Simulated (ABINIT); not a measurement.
**Te2W (P6_3/mmc): G0W0 in ABINIT against the exchange cutoff**

Wanted: the cheapest exchange cutoff that holds the gap of Te2W (P6_3/mmc).

Program: ABINIT 10.8.3. Level of theory: PBEsol and many-body steps on it, plane waves. Results are calculated unless marked as measured.

### 1. Set-up

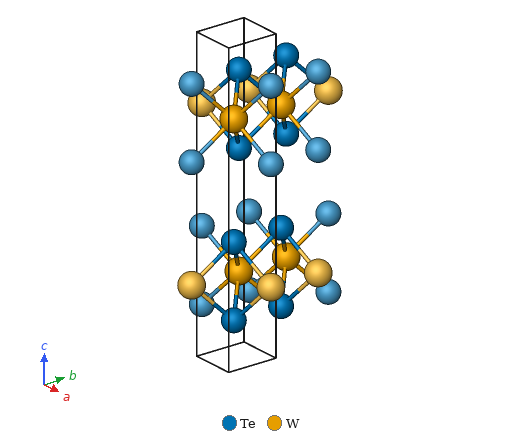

The cell as given, slightly off an axis (tellurium blue, tungsten orange). 1×2×1 cells are drawn. Some periodic images of atoms are drawn too.

The cell and positions are those that the Materials Project relaxed with its own functionals (PBE, PBE+U or r2SCAN), kept fixed. Spin-orbit coupling is left out unless a step names it.

### 2. Screening, 3×3×1 mesh, 139 bands, screening to 106.1 eV

This step: ABINIT 10.8.3; RPA screening on PBEsol, plane waves, norm-conserving pseudopotentials.

The RPA dielectric matrix is built and inverted for each q.

Input file run.abi:

```
acell 3*1.0 Angstrom
rprim 
  3.561546647824 -0.000000000006 0.000000000000
  -1.780773323907 3.084389873782 0.000000000000
  0.000000000000 0.000000000000 14.847225700000
ntypat 2
znucl 52 74
natom 6
typat 1 1 1 1 2 2
xred 
  0.333333333333 0.666666666667 0.870815100000
  0.666666666667 0.333333333333 0.129184900000
  0.666666666667 0.333333333333 0.370815100000
  0.333333333333 0.666666666667 0.629184900000
  0.333333333333 0.666666666667 0.250000000000
  0.666666666667 0.333333333333 0.750000000000
pp_dirpath "pseudos"
pseudos "Te.upf, W.upf"
ecut 34
ngkpt 3 3 1
nshiftk 1
shiftk 0 0 0
kptopt 1
chksymbreak 0
istwfk *1
occopt 1
irdwfk 1
optdriver 3
nband 139
ecuteps 3.9
inclvkb 2
awtr 1
symchi 1
indata_prefix "in"
outdata_prefix "out"
tmpdata_prefix "tmp"
```

On the command line:

```sh
OMP_NUM_THREADS=1 mpirun -n 4 abinit run.abi > log
```

Output:

```text
.Version 10.8.3 of ABINIT. v10.8.2 released Aug 2026.

 Symmetries : space group P6_3/m m c (#194); Bravais hP (primitive hexag.)
[... echo of the input left out ...]
== DATASET  1 ==================================================================
-   mpi_nproc: 4, omp_nthreads: 1 (-1 if OMP is not activated)

--- !DatasetInfo
iteration_state: {dtset: 1, }
dimensions: {natom: 6, nkpt: 3, mband: 139, nsppol: 1, nspinor: 1, nspden: 1, mpw: 10443, }
cutoff_energies: {ecut:  34.0, pawecutdg:  -1.0, }
electrons: {nelect:   9.20000000E+01, charge:   0.00000000E+00, occopt:   1.00000000E+00, tsmear:   1.00000000E-02, }

 SCREENING: Calculation of the susceptibility and dielectric matrices

 Based on a program developped by R.W. Godby, V. Olevano, G. Onida, and L. Reining.
 Incorporated in ABINIT by V. Olevano, G.-M. Rignanese, and M. Torrent.
.Using double precision arithmetic ; gwpc =  8

[... cell and pseudopotentials left out ...]
--------------------------------------------------------------------------------

 ==== K-mesh for the wavefunctions ====
 Number of points in the irreducible wedge :     3
[... list of points left out ...]
 Together with 24 symmetry operations and time-reversal symmetry
 yields     9 points in the full Brillouin Zone.

 ==== Q-mesh for the screening function ====
 Number of points in the irreducible wedge :     3
[... list of points left out ...]
 Together with 24 symmetry operations and time-reversal symmetry
 yields     9 points in the full Brillouin Zone.

 setmesh: FFT mesh size selected  =    24x   24x  100
          total number of points  =        57600

 vcoul_init : cutoff-mode = AUXILIARY_FUNCTION
 q-points for optical limit:   1
     1)      0.000010    0.000020    0.000030

- screening: taking advantage of time-reversal symmetry
- Maximum band index for partially occupied states nbvw = 46
- Remaining bands to be divided among processors   nbcw = 93
- Number of bands treated by each node ~23

 Number of electrons calculated from density =   92.0000; Expected =   92.0000
 average of density, n =  0.083587
 r_s =    1.4188
 omega_plasma =   27.8885 [eV]

 calculating chi0 at frequencies [eV] :
  1    0.000000E+00    0.000000E+00
  2    0.000000E+00    2.788846E+01

--------------------------------------------------------------------------------
  q-point number  1        q = ( 0.000000, 0.000000, 0.000000) [r.l.u.]
--------------------------------------------------------------------------------
[... chi0 elements left out ...]
 For q-point:  0.000010 0.000020 0.000030
  dielectric constant =  27.6034
  dielectric constant without local fields =  32.0071

  Average fulfillment of the sum rule on Im[epsilon] for q-point    1 :     59.87  [%]
[... wings left out ...]
  q-point number  2        q = ( 0.333333, 0.000000, 0.000000) [r.l.u.]
--------------------------------------------------------------------------------
[... chi0 elements left out ...]
  Average fulfillment of the sum rule on Im[epsilon] for q-point    2 :     54.65  [%]

 [... 1 further q-points ...]
```

Run time: 31 s. Hardware: 4 MPI ranks of AMD EPYC 9R45, shared host; peak memory 1.7 GiB; 2.1 min of CPU time.

Numbers from this step:

| Quantity | Value |
| --- | --- |
| ε∞ with local fields, on this mesh, along the program's q direction | 27.60 |
| the same without local fields | 32.01 |
| plasma frequency | 27.89 eV |
| plane waves in the screening matrix | 367 |

Local fields lower ε∞ by 14 %. On a Γ-centred mesh this coarse the value itself is usually too large, while a short band sum pulls it down.

### 3. 3.4 Ha

This step: G0W0 on PBEsol, plane waves, norm-conserving pseudopotentials.

Changes to run.abi since step 2:

```diff
@@ -27,8 +27,17 @@
 irdwfk 1
-optdriver 3
+optdriver 4
 nband 139
+gwcalctyp 0
+ecutsigx 3.4
+symsigma 1
+nkptgw 2
+kptgw 
+  0.3333333333 0.3333333333 0.0000000000
+  0.0000000000 0.0000000000 0.0000000000
+bdgw 
+  45 48
+  45 48
 ecuteps 3.9
-inclvkb 2
-awtr 1
-symchi 1
+irdscr 1
+ppmodel 1
 indata_prefix "in"
```

Output:

```text
.Version 10.8.3 of ABINIT. v10.8.2 released Aug 2026.

 Symmetries : space group P6_3/m m c (#194); Bravais hP (primitive hexag.)
[... echo of the input left out ...]
== DATASET  1 ==================================================================
-   mpi_nproc: 4, omp_nthreads: 1 (-1 if OMP is not activated)

--- !DatasetInfo
iteration_state: {dtset: 1, }
dimensions: {natom: 6, nkpt: 3, mband: 139, nsppol: 1, nspinor: 1, nspden: 1, mpw: 10443, }
cutoff_energies: {ecut:  34.0, pawecutdg:  -1.0, }
electrons: {nelect:   9.20000000E+01, charge:   0.00000000E+00, occopt:   1.00000000E+00, tsmear:   1.00000000E-02, }

 SIGMA: Calculation of the GW corrections

 Based on a program developped by R.W. Godby, V. Olevano, G. Onida, and L. Reining.
 Incorporated in ABINIT by V. Olevano, G.-M. Rignanese, and M. Torrent.
.Using double precision arithmetic ; gwpc =  8

[... cell and pseudopotentials left out ...]
--------------------------------------------------------------------------------

 ==== K-mesh for the wavefunctions ====
 Number of points in the irreducible wedge :     3
[... list of points left out ...]
 Together with 24 symmetry operations and time-reversal symmetry
 yields     9 points in the full Brillouin Zone.

 ==== Q-mesh for screening function ====
 Number of points in the irreducible wedge :     3
[... list of points left out ...]
 Together with 24 symmetry operations and time-reversal symmetry
 yields     9 points in the full Brillouin Zone.

 vcoul_init : cutoff-mode = AUXILIARY_FUNCTION
 q-points for optical limit:   1
     1)      0.000010    0.000020    0.000030
 setmesh: FFT mesh size selected  =    24x   24x  100
          total number of points  =        57600

 Number of electrons calculated from density =   92.0000; Expected =   92.0000
 average of density, n =  0.083587
 r_s =    1.4188
 omega_plasma =   27.8885 [eV]

 === KS Band Gaps ===
  >>>> For spin  1
   Minimum direct gap =   0.9399 [eV], located at k-point      :   0.3333  0.3333  0.0000
   Fundamental gap    =   0.9399 [eV], Top of valence bands at :   0.3333  0.3333  0.0000
                                       Bottom of conduction at :   0.3333  0.3333  0.0000
 SIGMA fundamental parameters:
 PLASMON POLE MODEL  1
 number of plane-waves for SigmaX                  329
 number of plane-waves for SigmaC and W            329
 number of plane-waves for wavefunctions         10399
 number of bands                                   139
 number of independent spin polarizations            1
 number of spinorial components                      1
 number of k-points in IBZ                           3
 number of q-points in IBZ                           3
 number of symmetry operations                      24
 number of k-points in BZ                            9
 number of q-points in BZ                            9
 number of frequencies for dSigma/dE                 9
 frequency step for dSigma/dE [eV]                0.25
 number of omega for Sigma on real axis              0
 max omega for Sigma on real axis  [eV]           0.00
 zcut for avoiding poles [eV]                     0.10

 EPSILON^-1 parameters (SCR file):
 dimension of the eps^-1 matrix on file            367
 dimension of the eps^-1 matrix used               329
 number of plane-waves for wavefunctions         10399
 number of bands                                   139
 number of q-points in IBZ                           3
 number of frequencies                               2
 number of real frequencies                          1
 number of imag frequencies                          1

 matrix elements of self-energy operator (all in [eV])

 Perturbative Calculation

--- !SelfEnergy_ee
iteration_state: {dtset: 1, }
kpoint     : [   0.333,    0.333,    0.000, ]
spin       : 1
KS_gap     :    0.940
QP_gap     :    1.712
Delta_QP_KS:    0.772
data: !SigmaeeData |
     Band     E0 <VxcDFT>   SigX SigC(E0)      Z dSigC/dE  Sig(E)    E-E0       E
       45   7.170 -14.377 -13.990   1.497   0.777  -0.287 -12.913   1.465   8.634
       46   7.325 -14.879 -14.365   1.507   0.776  -0.288 -13.310   1.569   8.894
       47   8.264 -15.555  -8.922  -3.601   0.772  -0.295 -13.214   2.341  10.606
       48   8.264 -15.555  -8.922  -3.601   0.772  -0.295 -13.214   2.341  10.606

--- !SelfEnergy_ee
iteration_state: {dtset: 1, }
kpoint     : [   0.000,    0.000,    0.000, ]
spin       : 1
KS_gap     :    3.025
QP_gap     :    2.632
Delta_QP_KS:   -0.393
data: !SigmaeeData |
     Band     E0 <VxcDFT>   SigX SigC(E0)      Z dSigC/dE  Sig(E)    E-E0       E
       45   6.480 -13.801 -13.384   1.314   0.780  -0.283 -12.452   1.349   7.829
       46   7.256 -15.013 -14.090   1.133   0.779  -0.284 -13.411   1.602   8.858
       47  10.281 -13.981  -9.343  -3.115   0.794  -0.260 -12.772   1.209  11.489
       48  10.281 -13.981  -9.343  -3.115   0.794  -0.260 -12.772   1.209  11.489

== END DATASET(S) ==============================================================
================================================================================

 -outvars: echo values of variables after computation  --------
           etotal      0.0000000000E+00
            nband         139
             nkpt           3
          spgroup         194
 [... the other variables as echoed above ...]

 Calculation completed.
```

Wall time 8.1 s (4 MPI ranks); peak memory 1 GiB; 31 s of CPU time.

This step gave:

```
G0W0 gap on the points computed              : 1.712 eV
starting gap on the mesh                     : 0.9399 eV
k of the valence top                         : 0.3333, 0.3333, 0
k of the conduction bottom                   : 0.3333, 0.3333, 0
Z at the valence top                         : 0.776
Z at the conduction bottom                   : 0.772
least direct G0W0 gap on the computed points : 1.712 eV
```

### 4. 6.8 Ha

Changes to run.abi since step 3:

```diff
@@ -30,3 +30,3 @@
 gwcalctyp 0
-ecutsigx 3.4
+ecutsigx 6.8
 symsigma 1
```

Output:

```text
.Version 10.8.3 of ABINIT. v10.8.2 released Aug 2026.

 Symmetries : space group P6_3/m m c (#194); Bravais hP (primitive hexag.)
[... echo of the input left out ...]
== DATASET  1 ==================================================================
-   mpi_nproc: 4, omp_nthreads: 1 (-1 if OMP is not activated)

--- !DatasetInfo
iteration_state: {dtset: 1, }
dimensions: {natom: 6, nkpt: 3, mband: 139, nsppol: 1, nspinor: 1, nspden: 1, mpw: 10443, }
cutoff_energies: {ecut:  34.0, pawecutdg:  -1.0, }
electrons: {nelect:   9.20000000E+01, charge:   0.00000000E+00, occopt:   1.00000000E+00, tsmear:   1.00000000E-02, }

 SIGMA: Calculation of the GW corrections

 Based on a program developped by R.W. Godby, V. Olevano, G. Onida, and L. Reining.
 Incorporated in ABINIT by V. Olevano, G.-M. Rignanese, and M. Torrent.
.Using double precision arithmetic ; gwpc =  8

[... cell and pseudopotentials left out ...]
--------------------------------------------------------------------------------

 ==== K-mesh for the wavefunctions ====
 Number of points in the irreducible wedge :     3
[... list of points left out ...]
 Together with 24 symmetry operations and time-reversal symmetry
 yields     9 points in the full Brillouin Zone.

 ==== Q-mesh for screening function ====
 Number of points in the irreducible wedge :     3
[... list of points left out ...]
 Together with 24 symmetry operations and time-reversal symmetry
 yields     9 points in the full Brillouin Zone.

 vcoul_init : cutoff-mode = AUXILIARY_FUNCTION
 q-points for optical limit:   1
     1)      0.000010    0.000020    0.000030
 setmesh: FFT mesh size selected  =    24x   24x  108
          total number of points  =        62208

 Number of electrons calculated from density =   92.0000; Expected =   92.0000
[...]
number of omega for Sigma on real axis              0
 max omega for Sigma on real axis  [eV]           0.00
 zcut for avoiding poles [eV]                     0.10

 EPSILON^-1 parameters (SCR file):
 dimension of the eps^-1 matrix on file            367
 dimension of the eps^-1 matrix used               367
 number of plane-waves for wavefunctions         10399
 number of bands                                   139
 number of q-points in IBZ                           3
 number of frequencies                               2
 number of real frequencies                          1
 number of imag frequencies                          1

 matrix elements of self-energy operator (all in [eV])

 Perturbative Calculation

--- !SelfEnergy_ee
iteration_state: {dtset: 1, }
kpoint     : [   0.333,    0.333,    0.000, ]
spin       : 1
KS_gap     :    0.940
QP_gap     :    1.606
Delta_QP_KS:    0.666
data: !SigmaeeData |
     Band     E0 <VxcDFT>   SigX SigC(E0)      Z dSigC/dE  Sig(E)    E-E0       E
       45   7.170 -14.377 -14.954   1.494   0.777  -0.287 -13.664   0.713   7.883
       46   7.325 -14.879 -15.390   1.504   0.776  -0.289 -14.109   0.770   8.095
       47   8.264 -15.555 -10.098  -3.596   0.772  -0.296 -14.119   1.436   9.701
[...]
--- !SelfEnergy_ee
iteration_state: {dtset: 1, }
kpoint     : [   0.000,    0.000,    0.000, ]
spin       : 1
KS_gap     :    3.025
QP_gap     :    2.869
Delta_QP_KS:   -0.156
data: !SigmaeeData |
     Band     E0 <VxcDFT>   SigX SigC(E0)      Z dSigC/dE  Sig(E)    E-E0       E
[...]
47  10.281 -13.981 -10.068  -3.114   0.793  -0.260 -13.347   0.634  10.914
       48  10.281 -13.981 -10.068  -3.114   0.793  -0.260 -13.347   0.634  10.914

== END DATASET(S) ==============================================================
================================================================================

 -outvars: echo values of variables after computation  --------
           etotal      0.0000000000E+00
            nband         139
             nkpt           3
          spgroup         194
 [... the other variables as echoed above ...]

 Calculation completed.
```

It took 8.8 s on 4 MPI ranks; peak memory 1.1 GiB.

Numbers from this step:

```yaml
g0w0_gap_on_the_points_computed: 1.606 eV
starting_gap_on_the_mesh: 0.9399 eV
k_of_the_valence_top: 0.3333, 0.3333, 0
k_of_the_conduction_bottom: 0.3333, 0.3333, 0
z_at_the_valence_top: 0.776
z_at_the_conduction_bottom: 0.772
least_direct_g0w0_gap_on_the_computed_points: 1.606 eV
```

### 5. 13.6 Ha

The self-energy is evaluated for the states that the input lists, and the levels follow from it, in one-shot runs by the linearised quasiparticle equation.

Changes to run.abi since step 4:

```diff
@@ -30,3 +30,3 @@
 gwcalctyp 0
-ecutsigx 6.8
+ecutsigx 13.6
 symsigma 1
```

Output:

```text
.Version 10.8.3 of ABINIT. v10.8.2 released Aug 2026.

 Symmetries : space group P6_3/m m c (#194); Bravais hP (primitive hexag.)
[... echo of the input left out ...]
== DATASET  1 ==================================================================
-   mpi_nproc: 4, omp_nthreads: 1 (-1 if OMP is not activated)

--- !DatasetInfo
iteration_state: {dtset: 1, }
dimensions: {natom: 6, nkpt: 3, mband: 139, nsppol: 1, nspinor: 1, nspden: 1, mpw: 10443, }
cutoff_energies: {ecut:  34.0, pawecutdg:  -1.0, }
[...]
Band     E0 <VxcDFT>   SigX SigC(E0)      Z dSigC/dE  Sig(E)    E-E0       E
[...]
47  10.281 -13.981 -10.354  -3.114   0.793  -0.260 -13.574   0.407  10.688
       48  10.281 -13.981 -10.354  -3.114   0.793  -0.260 -13.574   0.407  10.688

== END DATASET(S) ==============================================================
================================================================================

 -outvars: echo values of variables after computation  --------
           etotal      0.0000000000E+00
            nband         139
             nkpt           3
          spgroup         194
 [... the other variables as echoed above ...]

 Calculation completed.
```

The job ended after 8.9 s (4 MPI ranks; peak memory 1.1 GiB; 35 s of CPU time).

This step gave:

| Quantity | Value |
| --- | --- |
| G0W0 gap on the points computed | 1.573 eV |
| starting gap on the mesh | 0.9399 eV |
| k of the valence top | 0.3333, 0.3333, 0 |
| k of the conduction bottom | 0.3333, 0.3333, 0 |
| least direct G0W0 gap on the computed points | 1.573 eV |

The gap on the mesh goes from 0.94 eV to 1.57 eV, a correction of +0.63 eV.

[end of part 1 of 2]

[Paths, hosts, dates, memory and timing lines, banners, echoed tables and standing remarks are left out of the program output.]

[Logs are printed without paths, hosts, clocks, repeated set-up lines and the standing remarks that a program may print on its own settings, such as how far it seeks lower states.]

[Runs of the session that timed out or met a known fault of the program may be left out.]

[Hosts, paths, dates, database ids (printed as entryN), source tags and the programs' standing remarks are cut or masked in the printed files.]

[G0W0 gaps are taken among the corrected bands and points alone; a level outside them can change the order at an edge.]

[Where the unnamed code stands beside ABINIT at settings called matched, ABINIT's density can come from a denser mesh and the files from another edition; pairs whose starting gaps differed by over 0.03 eV were left out, so agreement reads better than it is.]
